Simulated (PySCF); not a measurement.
# C3H9Cl3Si2: NMR shifts at several levels of theory

Aim: compute the NMR shifts of C3H9Cl3Si2 (`C[Si](C)(C)[Si](Cl)(Cl)Cl`) at several levels, and see how far they spread and what each costs.

The runs use PySCF 2.14.0, with density-fitted response routines of our own; the level of theory stands in each step. All values are computed, except where a source is named. Atoms count from 0, in the outputs and in this text.

**What was measured.**

U. Herzog, Habilitationsschrift, TU Bergakademie Freiberg, 2002/2003 reports, for a solution: ²⁹Si shift of Si4 against TMS 17.5 ppm; ²⁹Si shift of Si1 against TMS -7.2 ppm.

The results are compared with them further down.

### Step 1. The molecule as given

17 atoms, charge 0, multiplicity 1; geometry from: GFN2-xTB.

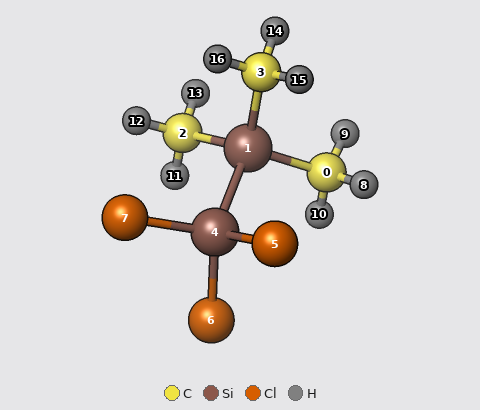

As it starts; carbon yellow, silicon brown, chlorine orange, hydrogen grey, atoms numbered.

### Step 2. Relaxing the molecule at PBE0-D3(BJ)/def2-SVP

Job settings and geometry (Å):

```
{"job": {"xc": "PBE0", "basis": "def2-SVP", "d3": "d3bj", "grid": 1, "kind": "geom"}, "charge": 0, "multiplicity": 1}
C     -0.176362     1.970063    -0.024414
Si    -0.165763     0.064289     0.065594
C     -1.593825    -0.633445    -0.989402
C     -0.337995    -0.512344     1.876275
Si     1.875180    -0.730724    -0.773938
Cl     3.454755    -0.274803     0.432909
Cl     2.347141     0.021073    -2.609022
Cl     1.910102    -2.758874    -0.983250
H      0.667037     2.398796     0.509278
H     -1.082192     2.382775     0.410371
H     -0.120810     2.315284    -1.052933
H     -1.516848    -0.304522    -2.021756
H     -1.593969    -1.719471    -0.991591
H     -2.559443    -0.307491    -0.613931
H     -1.285960    -0.203159     2.307097
H      0.453406    -0.100869     2.496254
H     -0.281453    -1.594547     1.952547
```

Standard output:

```text
step   0  E = -2077.99920057  max force = 0.016169
step   1  E = -2078.00382362  max force = 0.004283
step   2  E = -2078.00409357  max force = 0.001735
step   3  E = -2078.00414523  max force = 0.000357
step   4  E = -2078.00415667  max force = 0.000285
optimisation converged
```

It took 99 s on 1 thread, shared host.

Relaxation path:

| step | energy from step 0 (eV) | largest force component (eV/Å) |
| --- | --- | --- |
| 0 | 0.0000 | 0.8314 |
| 1 | -0.1258 | 0.2202 |
| 2 | -0.1331 | 0.0892 |
| 3 | -0.1346 | 0.0184 |
| 4 | -0.1349 | 0.0147 |

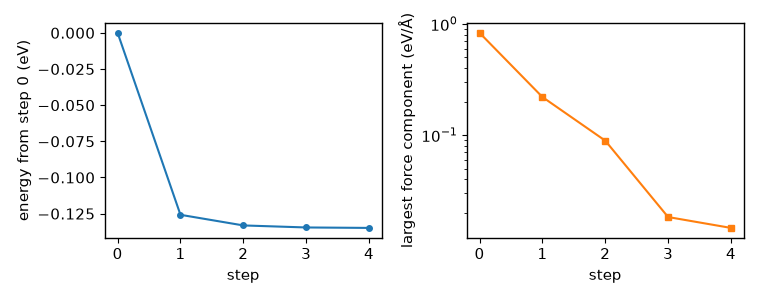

Energy and largest force along the relaxation.

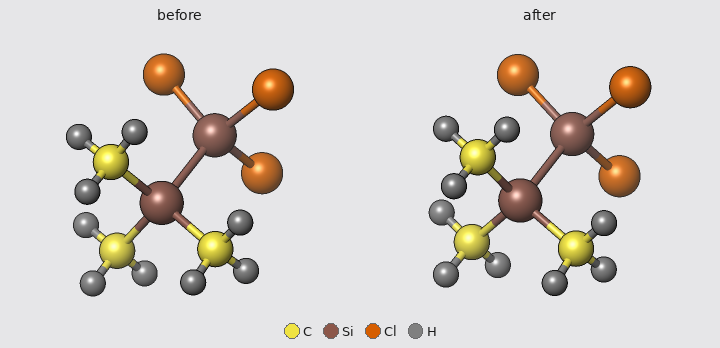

Before and after, at one scale.

Distances of close pairs at the start and the end, largest changes first:

| bond | before (Å) | after (Å) | change (Å) |
| --- | --- | --- | --- |
| Si4–Cl6 | 2.038 | 2.069 | +0.031 |
| Si4–Cl5 | 2.039 | 2.070 | +0.030 |
| Si4–Cl7 | 2.039 | 2.070 | +0.030 |
| C0–Si1 | 1.908 | 1.878 | -0.030 |
| Si1–C2 | 1.908 | 1.878 | -0.030 |
| Si1–C3 | 1.908 | 1.878 | -0.030 |
| C2–H13 | 1.086 | 1.102 | +0.016 |
| C3–H14 | 1.086 | 1.102 | +0.016 |

The next job starts from the end point, and lists it.

| at the end point | value |
| --- | --- |
| point group (found at 0.08 Å tolerance) | C3 |
| rotational constants (GHz, main isotopes) | 0.912, 0.628, 0.628 |
| dipole moment (D) | 3.12 |

### Step 3. Nuclear shieldings: B97-D/pcSseg-1

Job settings and geometry (Å):

```
{"job": {"kind": "nmr", "xc": "B97-D", "basis": "pcSseg-1", "pop": false}, "charge": 0, "multiplicity": 1}
C     -0.065997     1.958791     0.137750
Si    -0.209365     0.086919     0.085301
C     -1.574730    -0.488115    -1.068744
C     -0.377620    -0.655931     1.802381
Si     1.796625    -0.725627    -0.783069
Cl     3.391580    -0.229857     0.439317
Cl     2.192658     0.037059    -2.665270
Cl     1.750957    -2.788411    -0.943502
H      0.807506     2.264977     0.733605
H     -0.965269     2.406663     0.590234
H      0.050192     2.370315    -0.876537
H     -1.416005    -0.099393    -2.086272
H     -1.600001    -1.587357    -1.122802
H     -2.558027    -0.138322    -0.715517
H     -1.335012    -0.363536     2.262736
H      0.438592    -0.312541     2.456262
H     -0.339664    -1.755198     1.756853
```

With the program's defaults for keys left out, this is: GIAO B97-D/pcSseg-1 NMR shielding, non-relativistic, gas phase.

Standard output:

```text
coarse grid: 16960 points
cycle   1  E = -2079.2333338475  dE =  4.388e-01  |g| = 8.072e-01  |ddm| = 3.801e+00
cycle   2  E = -2078.9665821560  dE =  2.668e-01  |g| = 1.279e+00  |ddm| = 2.153e+00
cycle   3  E = -2079.3996743502  dE = -4.331e-01  |g| = 1.451e-01  |ddm| = 1.496e+00
cycle   4  E = -2079.4056266252  dE = -5.952e-03  |g| = 4.110e-02  |ddm| = 2.402e-01
cycle   5  E = -2079.4060198560  dE = -3.932e-04  |g| = 1.832e-02  |ddm| = 6.655e-02
cycle   6  E = -2079.4061058189  dE = -8.596e-05  |g| = 1.841e-03  |ddm| = 2.632e-02
cycle   7  E = -2079.4061065080  dE = -6.891e-07  |g| = 8.068e-04  |ddm| = 4.035e-03
final grid: 141064 points
cycle   8  E = -2079.3897098044  dE = -6.990e-05  |g| = 1.902e-02  |ddm| = 4.713e-02
cycle   9  E = -2079.3896355133  dE =  7.429e-05  |g| = 2.330e-02  |ddm| = 4.710e-02
cycle  10  E = -2079.3897612852  dE = -1.258e-04  |g| = 4.645e-03  |ddm| = 3.426e-02
cycle  11  E = -2079.3897669839  dE = -5.699e-06  |g| = 8.696e-04  |ddm| = 6.411e-03
cycle  12  E = -2079.3897671965  dE = -2.126e-07  |g| = 2.121e-04  |ddm| = 1.245e-03
cycle  13  E = -2079.3897672082  dE = -1.173e-08  |g| = 2.549e-05  |ddm| = 2.549e-04
cycle  14  E = -2079.3897672084  dE = -1.337e-10  |g| = 4.233e-06  |ddm| = 2.714e-05
converged SCF energy = -2079.3897672084

GIAO shielding tensors (ppm)
atom      isotropic    diamagn.    paramagn.     s11        s22        s33       span
  0 C      182.596     254.034     -71.437    179.714    182.098    185.977      6.263
  1 Si     351.342     883.485    -532.144    329.647    361.726    362.652     33.005
  2 C      182.578     254.042     -71.464    180.011    181.801    185.921      5.910
  3 C      182.461     254.115     -71.654    180.035    181.538    185.810      5.774
  4 Si     296.730     876.630    -579.900    287.117    288.068    315.005     27.889
  5 Cl     783.629    1149.361    -365.733    645.499    769.948    935.439    289.940
  6 Cl     783.731    1149.302    -365.571    645.736    769.386    936.070    290.334
  7 Cl     784.140    1149.371    -365.231    645.965    771.106    935.348    289.383
  8 H       31.109      31.300      -0.191     26.506     29.984     36.838     10.332
  9 H       31.244      30.734       0.510     26.964     28.345     38.423     11.459
 10 H       31.135      31.278      -0.143     26.661     29.740     37.005     10.343
 11 H       31.135      31.280      -0.145     26.615     29.838     36.952     10.337
 12 H       31.103      31.307      -0.205     26.529     29.922     36.857     10.327
 13 H       31.252      30.740       0.512     26.972     28.339     38.445     11.474
 14 H       31.258      30.775       0.484     26.976     28.337     38.462     11.486
 15 H       31.121      31.338      -0.217     26.635     29.812     36.916     10.282
 16 H       31.098      31.335      -0.237     26.481     30.035     36.779     10.299
```

It took 53 s on 1 thread, shared host.

The references, computed at this level on geometries of the same kind, shield at (ppm): ¹H TMS 31.41, ¹³C TMS 179.2, ²⁹Si TMS 347.2, ³⁵Cl HCl 925. Their shielding less the atom's gives the shift. The references are single molecules in the gas phase. Atoms listed in one row are averaged.

| atoms | environment | σ (ppm) | δ (ppm) | measured |
| --- | --- | --- | --- | --- |
| C0, C2, C3 | methyl carbon bonded to Si | 182.5 | -3.4 | – |
| H8, H9, H10, H11, H12 and 4 more | hydrogen on a methyl carbon bonded to Si | 31.16 | 0.25 | – |
| Si4 | silicon bonded to 3 Cl, Si | 296.7 | 50.5 | 17.5 |
| Si1 | silicon bonded to 3 C, Si | 351.3 | -4.1 | -7.2 |
| Cl5, Cl6, Cl7 | chlorine bonded to Si | 784 | 142 | – |

Measured data from: solution; U. Herzog, Habilitationsschrift, TU Bergakademie Freiberg, 2002/2003, against TMS.

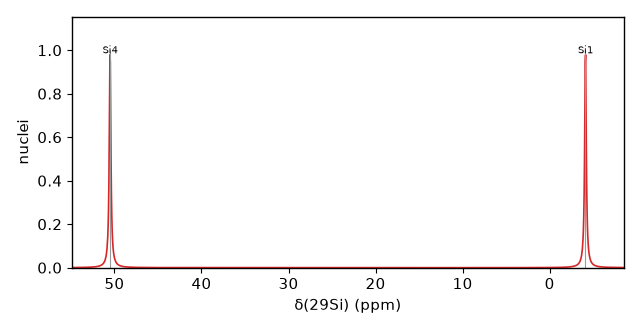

²⁹Si lines at the computed shifts, without couplings. Lines are broadened to a width of 0.22 ppm (Lorentzian).

### Step 4. NMR shieldings: WP04/pcSseg-1

Settings changed since step 3:

```diff
@@ -1,2 +1,2 @@
-{"job": {"kind": "nmr", "xc": "B97-D", "basis": "pcSseg-1", "pop": false}, "charge": 0, "multiplicity": 1}
+{"job": {"kind": "nmr", "xc": "WP04", "basis": "pcSseg-1", "pop": false}, "charge": 0, "multiplicity": 1}
 C     -0.065997     1.958791     0.137750
```

With the program's defaults for keys left out, this is: GIAO WP04/pcSseg-1 NMR shielding, non-relativistic, gas phase.

Standard output:

```text
coarse grid: 16960 points
cycle   1  E = -2101.3675785967  dE =  4.609e-01  |g| = 1.018e+00  |ddm| = 3.835e+00
cycle   2  E = -2101.1734037850  dE =  1.942e-01  |g| = 1.302e+00  |ddm| = 2.172e+00
cycle   3  E = -2101.6005063709  dE = -4.271e-01  |g| = 1.729e-01  |ddm| = 1.446e+00
cycle   4  E = -2101.6082820268  dE = -7.776e-03  |g| = 4.321e-02  |ddm| = 2.569e-01
cycle   5  E = -2101.6087504686  dE = -4.684e-04  |g| = 1.512e-02  |ddm| = 6.093e-02
cycle   6  E = -2101.6088028227  dE = -5.235e-05  |g| = 2.429e-03  |ddm| = 1.809e-02
cycle   7  E = -2101.6088039969  dE = -1.174e-06  |g| = 4.158e-04  |ddm| = 3.077e-03
final grid: 141064 points
cycle   8  E = -2101.6548175477  dE = -4.295e-05  |g| = 8.249e-03  |ddm| = 2.827e-02
cycle   9  E = -2101.6548051269  dE =  1.242e-05  |g| = 1.064e-02  |ddm| = 1.693e-02
cycle  10  E = -2101.6548346838  dE = -2.956e-05  |g| = 5.523e-04  |ddm| = 1.000e-02
cycle  11  E = -2101.6548347202  dE = -3.635e-08  |g| = 2.472e-04  |ddm| = 7.929e-04
cycle  12  E = -2101.6548347367  dE = -1.654e-08  |g| = 5.952e-05  |ddm| = 3.532e-04
cycle  13  E = -2101.6548347376  dE = -8.399e-10  |g| = 1.019e-05  |ddm| = 7.437e-05
converged SCF energy = -2101.6548347376

GIAO shielding tensors (ppm)
atom      isotropic    diamagn.    paramagn.     s11        s22        s33       span
  0 C      175.364     256.426     -81.063    172.884    175.065    178.142      5.258
  1 Si     339.132     885.682    -546.550    316.884    349.765    350.746     33.862
  2 C      175.354     256.434     -81.080    173.131    174.834    178.097      4.966
  3 C      175.276     256.515     -81.240    173.162    174.661    178.004      4.842
  4 Si     285.457     878.826    -593.369    272.818    273.876    309.677     36.859
  5 Cl     798.040    1152.445    -354.405    652.925    771.152    970.044    317.118
  6 Cl     798.027    1152.378    -354.351    652.984    770.407    970.690    317.707
  7 Cl     798.503    1152.455    -353.952    653.400    772.212    969.896    316.496
  8 H       31.252      31.912      -0.661     26.784     30.153     36.817     10.033
  9 H       31.334      31.152       0.182     27.107     28.478     38.417     11.311
 10 H       31.270      31.869      -0.599     26.925     29.912     36.972     10.047
 11 H       31.273      31.880      -0.607     26.888     30.007     36.925     10.037
 12 H       31.242      31.910      -0.668     26.799     30.094     36.833     10.034
 13 H       31.340      31.158       0.182     27.112     28.471     38.437     11.324
 14 H       31.346      31.196       0.150     27.117     28.469     38.453     11.337
 15 H       31.257      31.939      -0.682     26.897     29.984     36.891      9.994
 16 H       31.243      31.952      -0.709     26.759     30.205     36.764     10.005
```

It took 39 s on 1 thread, shared host.

This run: δ C0 -2.9, Si4 53.2, Si1 -0.4, Cl5 103, H8 0.28 ppm (means over like atoms).

### Step 5. NMR shieldings: BHandHLYP/pcSseg-1

Settings changed since step 4:

```diff
@@ -1,2 +1,2 @@
-{"job": {"kind": "nmr", "xc": "WP04", "basis": "pcSseg-1", "pop": false}, "charge": 0, "multiplicity": 1}
+{"job": {"kind": "nmr", "xc": "BHandHLYP", "basis": "pcSseg-1", "pop": false}, "charge": 0, "multiplicity": 1}
 C     -0.065997     1.958791     0.137750
```

Method: GIAO BHandHLYP/pcSseg-1 NMR shielding, non-relativistic, gas phase.

Standard output:

```text
coarse grid: 16960 points
cycle   1  E = -2079.2268127619  dE =  6.319e-01  |g| = 5.524e-01  |ddm| = 3.635e+00
cycle   2  E = -2079.2430237066  dE = -1.621e-02  |g| = 5.279e-01  |ddm| = 1.173e+00
cycle   3  E = -2079.3147505090  dE = -7.173e-02  |g| = 4.364e-02  |ddm| = 6.323e-01
cycle   4  E = -2079.3152426523  dE = -4.921e-04  |g| = 2.048e-02  |ddm| = 6.939e-02
cycle   5  E = -2079.3153578620  dE = -1.152e-04  |g| = 3.782e-03  |ddm| = 2.647e-02
cycle   6  E = -2079.3153622828  dE = -4.421e-06  |g| = 1.126e-03  |ddm| = 5.880e-03
final grid: 141064 points
cycle   7  E = -2079.3400185283  dE = -1.266e-05  |g| = 3.859e-03  |ddm| = 1.386e-02
cycle   8  E = -2079.3400195781  dE = -1.050e-06  |g| = 3.338e-03  |ddm| = 7.304e-03
cycle   9  E = -2079.3400223272  dE = -2.749e-06  |g| = 1.425e-04  |ddm| = 3.197e-03
cycle  10  E = -2079.3400223323  dE = -5.137e-09  |g| = 7.133e-05  |ddm| = 2.766e-04
cycle  11  E = -2079.3400223339  dE = -1.540e-09  |g| = 2.093e-05  |ddm| = 1.272e-04
cycle  12  E = -2079.3400223340  dE = -1.232e-10  |g| = 4.992e-06  |ddm| = 3.128e-05
converged SCF energy = -2079.3400223340

GIAO shielding tensors (ppm)
atom      isotropic    diamagn.    paramagn.     s11        s22        s33       span
  0 C      188.424     254.925     -66.501    185.505    188.903    190.864      5.358
  1 Si     364.527     880.921    -516.394    338.092    377.249    378.240     40.148
  2 C      188.415     254.935     -66.520    185.788    188.634    190.822      5.034
  3 C      188.333     255.008     -66.675    185.874    188.401    190.723      4.849
  4 Si     307.642     874.581    -566.939    292.775    293.880    336.271     43.495
  5 Cl     832.823    1148.449    -315.625    698.237    826.502    973.731    275.495
  6 Cl     832.875    1148.389    -315.514    698.446    825.916    974.262    275.817
  7 Cl     833.247    1148.458    -315.211    698.633    827.524    973.585    274.952
  8 H       31.196      31.311      -0.115     26.277     29.868     37.443     11.166
  9 H       31.242      30.726       0.516     26.568     28.137     39.022     12.453
 10 H       31.214      31.283      -0.069     26.424     29.617     37.602     11.179
 11 H       31.218      31.289      -0.071     26.386     29.715     37.554     11.168
 12 H       31.186      31.315      -0.129     26.294     29.805     37.459     11.165
 13 H       31.250      30.732       0.518     26.575     28.130     39.045     12.469
 14 H       31.257      30.767       0.491     26.580     28.127     39.065     12.484
 15 H       31.202      31.343      -0.141     26.398     29.689     37.518     11.120
 16 H       31.187      31.347      -0.159     26.254     29.918     37.390     11.135
```

Run time: 40 s. Hardware: 1 thread, shared host.

This run: δ C0 -4.4, Si4 50.8, Si1 -6.1, Cl5 109, H8 0.23 ppm (means over like atoms).

[end of part 1 of 2]
